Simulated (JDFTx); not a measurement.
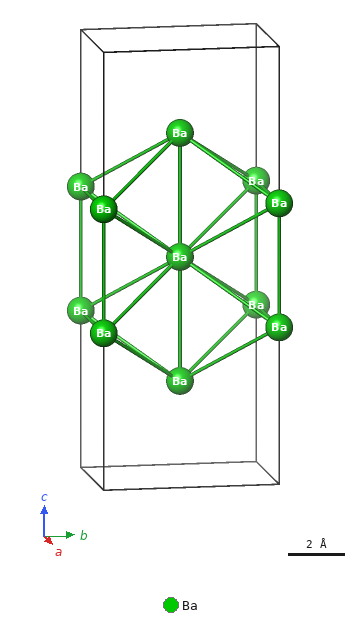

*The structure (ball-and-stick view of the cell of the calculation, with the vacuum cut short, seen slightly off an axis). An atom can appear more than once, as a periodic image.*

Near neighbours in the periodic cell (some may lie outside the picture): Ba has 7 Ba at 4.57 Å; Ba has 11 Ba at 4.57 Å; Ba has 12 Ba at 4.57 Å.

Ba: field calculation

The run: field calculation of Ba (slab, 5 atoms in the cell). Method and program: Kohn-Sham DFT of a periodic cell, PW91, PseudoDojo-SR-PBE-0.5-standard, no spin polarisation (JDFTx 1.7.0 (patched build)).

The structure derives from a Materials Project entry.

**The input**
```
include Ba.lattice
coords-type Lattice
include Ba.ionpos

ion-species pseudo/Ba.upf
elec-cutoff 18
elec-ex-corr gga-PW91
kpoint-folding 3 2 1
elec-smearing Fermi 0.0018374661
elec-n-bands 33
electronic-SCF nIterations 100 energyDiffThreshold 1e-08
electronic-minimize nIterations 30 energyDiffThreshold 1e-7
coulomb-interaction Slab 001
coulomb-truncation-embed 0.000000 0.000000 0.500000
electric-field 0 0 0.00583407
converge-empty-states yes
forces-output-coords Cartesian

dump-name run.$VAR
dump End Ecomponents EigStats BandEigs Kpoints Forces Dipole
```

**File Ba.lattice**
```
lattice \
    8.6392206531     0.0000000000     0.0000000000 \
    0.0000000000    12.2177030159     0.0000000000 \
    0.0000000000     0.0000000000    45.6243331755
```

**File Ba.ionpos**
```
ion Ba     0.5000000000     0.5000000000     0.3106444511 0
ion Ba     0.0000000000     0.0000000000     0.4053222255 0
ion Ba     0.5000000000     0.5000000000     0.5000000000 1
ion Ba     0.0000000000     0.0000000000     0.5946777745 1
ion Ba     0.5000000000     0.5000000000     0.6893555489 1
```

Machine: 1 thread of AMD EPYC (Zen 5), 16 GiB of memory available, shared host.

Launched with:
```bash
jdftx -c 1 -i Ba.in -o Ba.out
```

**The program's output**
```
*************** JDFTx 1.7.0 (patched build) ***************

Input parsed successfully to the following command list (including defaults):
[... the input with its defaults ...]

---------- Setting up symmetries ----------

Found 8 point-group symmetries of the bravais lattice
Found 4 space-group symmetries with basis
reduced to 4 space-group symmetries with electric field
Applied RMS atom displacement 0 bohrs to make symmetries exact.

---------- Initializing the Grid ----------
R =
[      8.63922            0            0  ]
[            0      12.2177            0  ]
[            0            0      45.6243  ]
unit cell volume = 4815.71
G =
[   0.727286          0          0  ]
[          0   0.514269          0  ]
[          0          0   0.137716  ]
Minimum fftbox size, Smin = [  36  48  176  ]
Chosen fftbox size, S = [  36  48  180  ]

---------- Exchange Correlation functional ----------
Initalized PW91 GGA exchange.
Initalized PW91 GGA correlation.

---------- Setting up pseudopotentials ----------
Width of ionic core gaussian charges (only for fluid interactions / plotting) set to 0

Reading pseudopotential file 'pseudo/Ba.upf':
  'Ba' pseudopotential, 'PBE' functional
  Generated using ONCVPSP code by D. R. Hamann
  10 valence electrons, 3 orbitals, 8 projectors, 1001 radial grid points, with lMax = 3
    5S    l: 0   occupation:  2.0   eigenvalue: -1.237518
    5P    l: 1   occupation:  6.0   eigenvalue: -0.688554
    6S    l: 0   occupation:  2.0   eigenvalue: -0.118700
  Core radius for overlap checks: 2.05 bohrs.

Initialized 1 species with 5 total atoms.

Folded 1 k-points by 3x2x1 to 6 k-points.

---------- Setting up k-points, bands, fillings ----------
Reduced to 4 k-points under symmetry.
Computing the number of bands and number of electrons
Calculating initial fillings.
nElectrons:  50.000000   nBands: 33   nStates: 4

----- Setting up reduced wavefunction bases (one per k-point) -----
average nbasis = 17557.500 , ideal nbasis = 17565.617

---------- Setting up coulomb interaction ----------
Setting up double-sized grid for truncated Coulomb potentials:
R =
[      8.63922            0            0  ]
[            0      12.2177            0  ]
[            0            0      91.2487  ]
unit cell volume = 9631.43
G =
[   0.727286          0          0  ]
[          0   0.514269          0  ]
[          0          0  0.0688578  ]
Chosen fftbox size, S = [  36  48  360  ]
Integer grid location selected as the embedding center:
   Grid: [  0  0  90  ]
   Lattice: [  0  0  0.5  ]
   Cartesian: [  0  0  22.8122  ]
Constructing Wigner-Seitz cell: 6 faces (6 quadrilaterals, 0 hexagons)
Range-separation parameter for embedded mesh potentials due to point charges: 0.636479 bohrs.
Initialized slab truncation along lattice direction 001

---------- Setting up 2D ewald sum ----------
Optimum gaussian width for ewald sums = 6.128930 bohr.
Real space sums over 221 unit cells with max indices [  8  6  0  ]
Reciprocal space sums over 99 terms with max indices [  4  5  0  ]

---------- Allocating electronic variables ----------
Initializing wave functions:  linear combination of atomic orbitals
Note: number of bands (33) exceeds available atomic orbitals (25)
Ba pseudo-atom occupations:   s ( 2 2 )  p ( 6 )
	FillingsUpdate:  mu: -0.000000000  nElectrons: 50.000000
LCAOMinimize: Iter:   0  F: -127.9816654038368711  |grad|_K:  1.112e-03  alpha:  1.000e+00
	FillingsUpdate:  mu: -0.000000000  nElectrons: 50.000000
LCAOMinimize: Iter:   1  F: -127.9839079733921210  |grad|_K:  6.889e-05  alpha:  8.550e-01  linmin: -7.777e-02  cgtest:  1.080e+00
LCAOMinimize: Encountered beta<0, resetting CG.
[... 6 lines of inner loops ...]
	FillingsUpdate:  mu: -0.000000000  nElectrons: 50.000000
LCAOMinimize: Iter:   4  F: -127.9839175887900495  |grad|_K:  4.937e-08  alpha:  2.898e-01  linmin: -4.462e-02  cgtest:  9.990e-01
LCAOMinimize: Encountered beta<0, resetting CG.
LCAOMinimize: Converged (|Delta F|<1.000000e-06 for 2 iters).

-------- Electronic minimization -----------
Will mix electronic density at each iteration.
	FillingsUpdate:  mu: -0.000000000  nElectrons: 50.000000
	FillingsUpdate:  mu: -0.297752023  nElectrons: 50.000000
SCF: Cycle:  0   F: -126.089901139649797   dF: +1.894e+00   |Residual|: 1.723e-01   |deigs|: 2.314e-01
	FillingsUpdate:  mu: -0.294205001  nElectrons: 50.000000
SCF: Cycle:  1   F: -126.903891154847088   dF: -8.140e-01   |Residual|: 1.207e-01   |deigs|: 1.662e-02
	FillingsUpdate:  mu: -0.266464856  nElectrons: 50.000000
SCF: Cycle:  2   F: -128.264133333536677   dF: -1.360e+00   |Residual|: 1.020e-01   |deigs|: 2.095e-02
	FillingsUpdate:  mu: -0.264889127  nElectrons: 50.000000
SCF: Cycle:  3   F: -128.125508721857898   dF: +1.386e-01   |Residual|: 5.968e-02   |deigs|: 8.787e-03
	FillingsUpdate:  mu: -0.256183534  nElectrons: 50.000000
SCF: Cycle:  4   F: -128.304604970175234   dF: -1.791e-01   |Residual|: 3.801e-02   |deigs|: 1.001e-02
	FillingsUpdate:  mu: -0.241047157  nElectrons: 50.000000
SCF: Cycle:  5   F: -128.467655914716886   dF: -1.631e-01   |Residual|: 4.540e-02   |deigs|: 1.685e-02
	FillingsUpdate:  mu: -0.241409038  nElectrons: 50.000000
SCF: Cycle:  6   F: -128.320447095106431   dF: +1.472e-01   |Residual|: 2.873e-02   |deigs|: 8.043e-03
	FillingsUpdate:  mu: -0.225450469  nElectrons: 50.000000
SCF: Cycle:  7   F: -128.452358737338415   dF: -1.319e-01   |Residual|: 2.306e-02   |deigs|: 1.661e-02
	FillingsUpdate:  mu: -0.215065805  nElectrons: 50.000000
SCF: Cycle:  8   F: -128.484295273074224   dF: -3.194e-02   |Residual|: 1.812e-02   |deigs|: 1.064e-02
	FillingsUpdate:  mu: -0.201522102  nElectrons: 50.000000
SCF: Cycle:  9   F: -128.480416591567092   dF: +3.879e-03   |Residual|: 1.476e-02   |deigs|: 1.386e-02
	FillingsUpdate:  mu: -0.182957815  nElectrons: 50.000000
SCF: Cycle: 10   F: -128.457689324975064   dF: +2.273e-02   |Residual|: 1.715e-02   |deigs|: 1.895e-02
	FillingsUpdate:  mu: -0.175738292  nElectrons: 50.000000
SCF: Cycle: 11   F: -128.430645545068728   dF: +2.704e-02   |Residual|: 1.788e-02   |deigs|: 7.254e-03
	FillingsUpdate:  mu: -0.165498586  nElectrons: 50.000000
SCF: Cycle: 12   F: -128.453244845880704   dF: -2.260e-02   |Residual|: 2.391e-02   |deigs|: 1.171e-02
	FillingsUpdate:  mu: -0.170328974  nElectrons: 50.000000
SCF: Cycle: 13   F: -128.448800134324500   dF: +4.445e-03   |Residual|: 2.452e-02   |deigs|: 5.436e-03
	FillingsUpdate:  mu: -0.140078293  nElectrons: 50.000000
SCF: Cycle: 14   F: -128.481409880404669   dF: -3.261e-02   |Residual|: 1.801e-02   |deigs|: 3.029e-02
	FillingsUpdate:  mu: -0.137207070  nElectrons: 50.000000
SCF: Cycle: 15   F: -128.483725312576325   dF: -2.315e-03   |Residual|: 1.626e-02   |deigs|: 2.774e-03
	FillingsUpdate:  mu: -0.116393095  nElectrons: 50.000000
SCF: Cycle: 16   F: -128.492902127282179   dF: -9.177e-03   |Residual|: 8.311e-03   |deigs|: 2.086e-02
	FillingsUpdate:  mu: -0.119493832  nElectrons: 50.000000
SCF: Cycle: 17   F: -128.490827357597510   dF: +2.075e-03   |Residual|: 8.240e-03   |deigs|: 3.257e-03
	FillingsUpdate:  mu: -0.115803602  nElectrons: 50.000000
SCF: Cycle: 18   F: -128.493055473708466   dF: -2.228e-03   |Residual|: 6.287e-03   |deigs|: 3.834e-03
	FillingsUpdate:  mu: -0.107304399  nElectrons: 50.000000
SCF: Cycle: 19   F: -128.493062251785148   dF: -6.778e-06   |Residual|: 5.776e-03   |deigs|: 8.435e-03
	FillingsUpdate:  mu: -0.096129023  nElectrons: 50.000000
SCF: Cycle: 20   F: -128.493944416942469   dF: -8.822e-04   |Residual|: 3.926e-03   |deigs|: 1.121e-02
	FillingsUpdate:  mu: -0.096578618  nElectrons: 50.000000
SCF: Cycle: 21   F: -128.494134873135152   dF: -1.905e-04   |Residual|: 2.743e-03   |deigs|: 5.485e-04
	FillingsUpdate:  mu: -0.091042177  nElectrons: 50.000000
SCF: Cycle: 22   F: -128.494188947705396   dF: -5.407e-05   |Residual|: 1.646e-03   |deigs|: 5.555e-03
	FillingsUpdate:  mu: -0.091695571  nElectrons: 50.000000
SCF: Cycle: 23   F: -128.494301289937027   dF: -1.123e-04   |Residual|: 1.354e-03   |deigs|: 7.005e-04
	FillingsUpdate:  mu: -0.092335704  nElectrons: 50.000000
SCF: Cycle: 24   F: -128.494358933425332   dF: -5.764e-05   |Residual|: 8.047e-04   |deigs|: 7.197e-04
	FillingsUpdate:  mu: -0.088909402  nElectrons: 50.000000
SCF: Cycle: 25   F: -128.494365029743904   dF: -6.096e-06   |Residual|: 3.557e-04   |deigs|: 3.438e-03
	FillingsUpdate:  mu: -0.089410425  nElectrons: 50.000000
SCF: Cycle: 26   F: -128.494380446698301   dF: -1.542e-05   |Residual|: 2.017e-04   |deigs|: 5.169e-04
	FillingsUpdate:  mu: -0.089263471  nElectrons: 50.000000
SCF: Cycle: 27   F: -128.494381684207298   dF: -1.238e-06   |Residual|: 1.204e-04   |deigs|: 1.493e-04
	FillingsUpdate:  mu: -0.089253193  nElectrons: 50.000000
SCF: Cycle: 28   F: -128.494381856792330   dF: -1.726e-07   |Residual|: 6.328e-05   |deigs|: 3.901e-05
	FillingsUpdate:  mu: -0.089031096  nElectrons: 50.000000
SCF: Cycle: 29   F: -128.494382715440082   dF: -8.586e-07   |Residual|: 4.264e-05   |deigs|: 2.236e-04
	FillingsUpdate:  mu: -0.089065178  nElectrons: 50.000000
SCF: Cycle: 30   F: -128.494383002613517   dF: -2.872e-07   |Residual|: 2.647e-05   |deigs|: 3.835e-05
	FillingsUpdate:  mu: -0.089059407  nElectrons: 50.000000
SCF: Cycle: 31   F: -128.494383104731355   dF: -1.021e-07   |Residual|: 1.743e-05   |deigs|: 1.284e-05
	FillingsUpdate:  mu: -0.089056849  nElectrons: 50.000000
SCF: Cycle: 32   F: -128.494383179500176   dF: -7.477e-08   |Residual|: 1.117e-05   |deigs|: 1.260e-05
	FillingsUpdate:  mu: -0.089073384  nElectrons: 50.000000
SCF: Cycle: 33   F: -128.494383241174376   dF: -6.167e-08   |Residual|: 7.537e-06   |deigs|: 2.188e-05
	FillingsUpdate:  mu: -0.089077192  nElectrons: 50.000000
SCF: Cycle: 34   F: -128.494383279710377   dF: -3.854e-08   |Residual|: 6.230e-06   |deigs|: 1.365e-05
	FillingsUpdate:  mu: -0.089079663  nElectrons: 50.000000
SCF: Cycle: 35   F: -128.494383314156636   dF: -3.445e-08   |Residual|: 5.692e-06   |deigs|: 1.400e-05
	FillingsUpdate:  mu: -0.089079662  nElectrons: 50.000000
SCF: Cycle: 36   F: -128.494383336275774   dF: -2.212e-08   |Residual|: 7.082e-06   |deigs|: 1.266e-05
	FillingsUpdate:  mu: -0.089078287  nElectrons: 50.000000
SCF: Cycle: 37   F: -128.494383356448083   dF: -2.017e-08   |Residual|: 1.443e-05   |deigs|: 1.570e-05
	FillingsUpdate:  mu: -0.089081647  nElectrons: 50.000000
SCF: Cycle: 38   F: -128.494383372367395   dF: -1.592e-08   |Residual|: 8.609e-06   |deigs|: 1.832e-05
	FillingsUpdate:  mu: -0.089082482  nElectrons: 50.000000
SCF: Cycle: 39   F: -128.494383383061546   dF: -1.069e-08   |Residual|: 7.730e-06   |deigs|: 1.903e-05
	FillingsUpdate:  mu: -0.089083432  nElectrons: 50.000000
SCF: Cycle: 40   F: -128.494383394119552   dF: -1.106e-08   |Residual|: 8.571e-06   |deigs|: 1.934e-05
	FillingsUpdate:  mu: -0.089082991  nElectrons: 50.000000
SCF: Cycle: 41   F: -128.494383400140521   dF: -6.021e-09   |Residual|: 9.947e-06   |deigs|: 1.855e-05
	FillingsUpdate:  mu: -0.089083501  nElectrons: 50.000000
SCF: Cycle: 42   F: -128.494383407497395   dF: -7.357e-09   |Residual|: 1.242e-05   |deigs|: 1.935e-05
SCF: Converged (|Delta E|<1.000000e-08 for 2 iters).

Setting wave functions to eigenvectors of Hamiltonian
Converging empty states (this may take a while):
EmptyStates: None of the convergence criteria satisfied.
|deigs|: 2.965e-04

# Ionic positions in lattice coordinates:
ion Ba   0.500000000000000   0.500000000000000   0.310644451100000 0
ion Ba   0.000000000000000   0.000000000000000   0.405322225500000 0
ion Ba   0.500000000000000   0.500000000000000   0.500000000000000 1
ion Ba   0.000000000000000   0.000000000000000   0.594677774500000 1
ion Ba   0.500000000000000   0.500000000000000   0.689355548900000 1

# Forces in Cartesian coordinates:
force Ba   0.000000000000000   0.000000000000000   0.001056251207303 0
force Ba   0.000000000000000   0.000000000000000  -0.001325549880014 0
force Ba   0.000000000000000   0.000000000000000   0.000046892443158 1
force Ba   0.000000000000000   0.000000000000000   0.001481747240338 1
force Ba   0.000000000000000   0.000000000000000  -0.001359109502078 1

# Energy components:
   Eewald =     -616.7585824844591116
Eexternal =       -0.0077967829016628
       EH =     -515.2711732097566255
     Eloc =      973.0842953387109446
      Enl =       19.3470216259031424
      Exc =      -32.6374002461551740
 Exc_core =       11.5826474883783348
       KE =       32.1693994421381433
-------------------------------------
     Etot =     -128.4915888281421132
       TS =        0.0027945793552780
-------------------------------------
        F =     -128.4943834074973950

IonicMinimize: Iter:   0  F: -128.494383407497395  |grad|_K:  6.704e-04
IonicMinimize: None of the convergence criteria satisfied after 0 iterations.

#--- Lowdin population analysis ---
# oxidation-state Ba +0.638 +0.561 +0.698 +0.554 +0.562

Dumping 'run.eigStats' ...
	eMin: -1.180453 at state 0 ( [ +0.000000 +0.000000 +0.000000 ] spin 0 )
	HOMO: -0.090755 at state 0 ( [ +0.000000 +0.000000 +0.000000 ] spin 0 )
	mu  : -0.089091
	LUMO: -0.086313 at state 2 ( [ +0.333333 +0.000000 +0.000000 ] spin 0 )
	eMax: -0.042774 at state 1 ( [ +0.000000 +0.500000 +0.000000 ] spin 0 )
	HOMO-LUMO gap: +0.004442
	Optical gap  : +0.005345 at state 2 ( [ +0.333333 +0.000000 +0.000000 ] spin 0 )
WARNING: the last solve of the electrons (or of bands or displaced states from it) ended unconverged.
Done!
```

**Results in brief**

| quantity | value |
| --- | --- |
| outcome | converged |
| electrons treated | 50 |
| free energy | −3496.5103 eV |
| Fermi energy | −2.424 eV |
| gap on the k-point mesh | none (metallic) |
| largest force (length of the vector) | 0.076 eV/Å |
| dipole moment | 3.40 D |
| wall time | 2.5 min |
| peak memory | 0.29 GiB |

Notes on the run: WARNING: the last solve of the electrons (or of bands or displaced states from it) ended unconverged. Points of doubt noted for this run: coarse mesh; forces on coarse density grid; slab dipole by some per cent. The k-point mesh is coarse for a cell of this size, so the results may not be converged.
